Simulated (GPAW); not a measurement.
# The O K edge of BaIrO₃

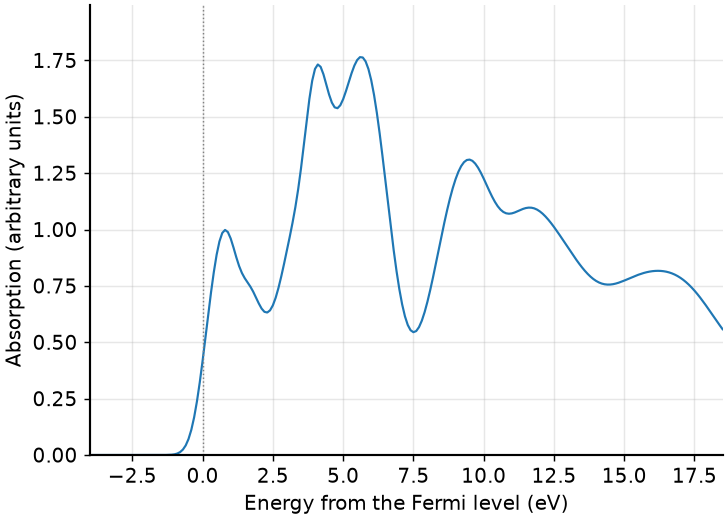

BaIrO₃ in the cubic space group Pm3̄m, a = 4.101 Å. The nearest neighbours of the O atom in question are two Ir at 2.05 Å. The O K edge was computed with LDA in GPAW, from dipole transitions into the empty bands. One of the 10 atoms of the repeated cell carries a core hole, and the excited electron sits in the lowest empty state. The lines are broadened by a Gaussian of 0.9 eV full width that widens to 3.5 eV at 25 eV.

The highest maxima, equal to within 3 %, lie 4.1 and 5.6 eV above the Fermi level; further maxima stand at 0.8 eV, 9.5 eV, 11.6 eV and 16.2 eV (57 %, 74 %, 62 % and 46 % of its height). It climbs through half its greatest height at 0.5 eV. The holes repeat every 5.8 Å, close enough that they may still act on each other.

Run times and hardware (GPAW, LDA, BaIrO3, cutoff 500 eV), all on 4 MPI ranks of AMD EPYC 7R32 (Zen 2), shared host:

| run | atoms | k-mesh | spectrum's k-mesh | empty bands | core hole | wall time |
| --- | --- | --- | --- | --- | --- | --- |
| SCF | 5 | 6×6×6 | – | – | – | 14 s |
| core-level spectrum | 10 | 5×5×5 | 6×6×6 | 95 | XCH | 71 s |
